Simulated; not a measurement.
# Na₂CO₃: the ¹⁷O central transition at 7.05 and 14.1 T

Na₂CO₃, hexagonal, space group P6₃/mmc (No. 194). The field gradients at the nuclei come from a PBEsol calculation by the program. ¹⁷O has spin 5/2. Drawn is its central transition under fast spinning, to second order in the quadrupolar coupling, with 6.4 ppm of broadening; dotted lines mark the isotropic shift.

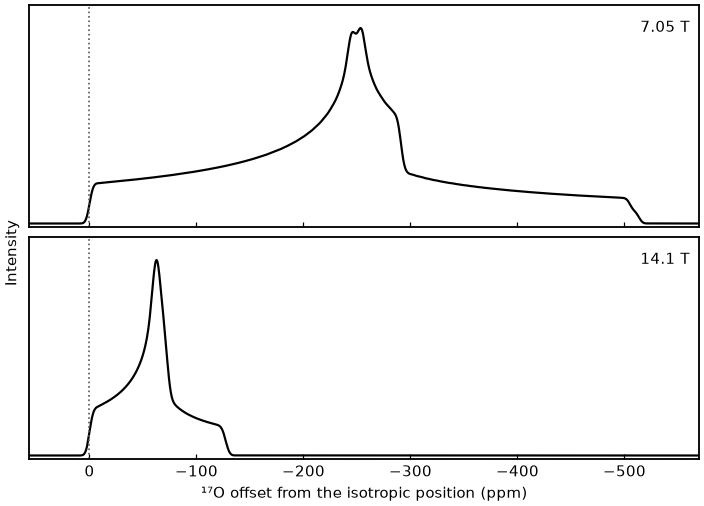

| site | neighbours | atoms in the computed cell | C_Q (MHz) | η |
| --- | --- | --- | --- | --- |
| O | one C and six Na at 1.29 to 3.30 Å | 6 | 7.01 | 0.96 |

One site gives one such line: its steps and horns come from crystallites in all orientations, not from several sites. The second-order effect pulls the line to the right of its isotropic position, the centre of gravity of O by 232.9 ppm at 7.05 T and by 58.2 ppm at 14.1 T. In ppm it falls with the square of the field, so the width shrinks by the same factor, 4.0. NMR of Na₂CO₃ has been measured on another structure (C2/m).

Cost of the run (SCF and fields at the nuclei, PBEsol, Na2CO3, 12 atoms, k-mesh 5×5×4, cutoff 420 eV): 1.5 s of wall time on 4 threads of Arm Neoverse V1, shared host.
